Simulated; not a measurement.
# How far exchange reaches in CrOCl

CrOCl (space group Pmmn, No. 59), with a = 3.190 Å, b = 3.867 Å and c = 7.952 Å. The couplings belong to the ferromagnetic state, computed with PBEsol+U (a plane-wave cutoff of 420 eV and 10 × 8 × 4 k-points), with U = 2.1 eV on Cr d; the moments are 2.46 μB on Cr, counted near the atoms alone. They come from small turns of the moments, whose directions were held while everything else could respond. Energies follow E = −Σ J(ij) e(i)·e(j) over all i ≠ j (each pair enters twice) with unit vectors e; J > 0 favours parallel moments.

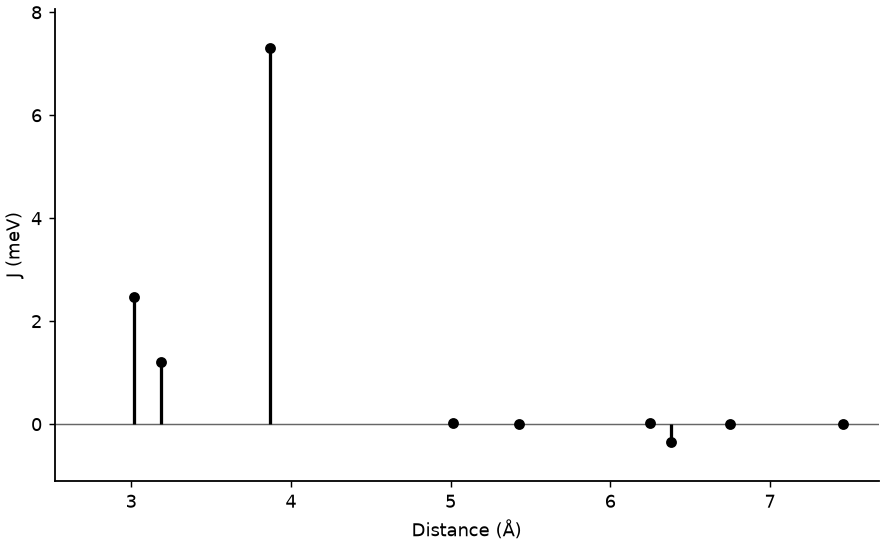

The strongest coupling, 7.30 meV, joins Cr–Cr pairs 3.87 Å apart (2 neighbours) and favours parallel moments. That isn't the nearest pair: at 3.02 Å the coupling is 2.47 meV. No pair farther apart than 3.87 Å has more than a tenth of the largest coupling (pairs were taken out to 11.7 Å). As a check, the couplings were set against total energies of other collinear orders: the costliest of the four lies 39.7 meV a magnetic atom above this state in self-consistent runs, and 43.9 meV by the couplings. Real samples order antiferromagnetically below about 13.7 K (PMC9009105), which this calculation doesn't give. The cell is a computed one from the Materials Project, not a measured one.

The larger couplings, nearest first:

| pair | distance (Å) | neighbours | J (meV) |
| --- | --- | --- | --- |
| Cr–Cr | 3.02 | 4 | 2.47 |
| Cr–Cr | 3.19 | 2 | 1.20 |
| Cr–Cr | 3.87 | 2 | 7.30 |
| Cr–Cr | 6.38 | 2 | −0.35 |

Run times and hardware (PBEsol+U, spin-polarised, CrClO, cutoff 420 eV), all on 4 threads of Intel Xeon Platinum 8488C (Sapphire Rapids), shared host:

| run | atoms | k-mesh | wall time |
| --- | --- | --- | --- |
| SCF | 6 | 10×8×4 | 15 s |
| SCF | 12 | 6×8×4 | 45 s |
| SCF | 12 | 10×4×4 | 13 s |
| SCF | 12 | 5×8×4 | 33 s |
| SCF, exchange couplings and bands, from a saved state | 6 | 10×8×4 | 16 min |

Each time is that of one step. Some steps read the files of earlier runs, which need not all be listed here.
